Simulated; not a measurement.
# Spectral function of monolayer MgIn₂Se₄

A single sheet of MgIn₂Se₄, cut from the crystal (space group R3̄m), with relaxed atoms (a = 4.092 Å in the plane). On the left, the states along lines of the zone; on the right, cuts at fixed wave vector, each scaled to its own maximum. Calculated with the PBEsol functional (a plane-wave cutoff of 420 eV and 6 × 6 × 1 k-points). Zero is the highest filled state on the path.

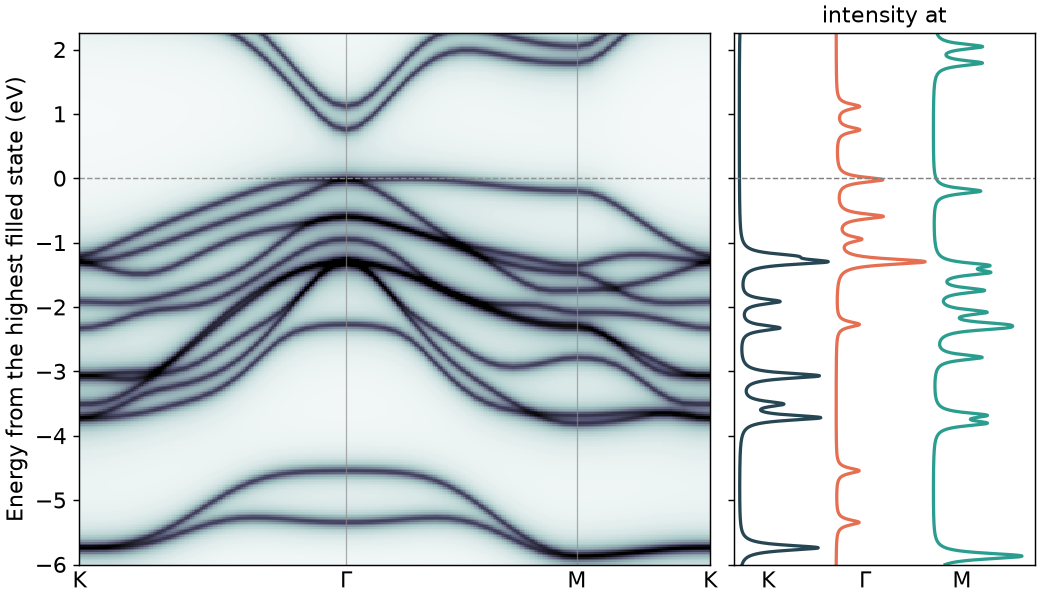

The highest filled state on the path lies between Γ and M, about 28 % of the way from Γ, the lowest empty one at Γ: an indirect gap of 0.76 eV, with 0.78 eV for the smallest vertical step, at Γ. The two differ so little that spin–orbit coupling, another lattice constant or another functional could make the gap direct. The curve at Γ has its uppermost filled peaks at −0.02, −0.59, −0.94 and −1.29 eV.

For this picture levels are drawn 100 meV wide (full width at half height), and joined by number between the computed points, so a crossing can look like a narrow gap; dark means much weight. Intensities here are pure spectral weight; light polarisation and matrix elements would change them. Photoemission itself sees only the part below zero. Whether MgIn₂Se₄ takes this crystal structure at room conditions isn't tested here. Gaps from this functional are too small as a rule. Spin–orbit coupling is left out; a second run with it takes the gap on the mesh from 0.76 to 0.65 eV.

The run (SCF, states at listed k-points, fields at the nuclei and DOS, PBEsol, MgIn2Se4, 7 atoms, k-mesh 6×6×1, cutoff 420 eV) took 16 s on 4 threads of Arm Neoverse V1, shared host.
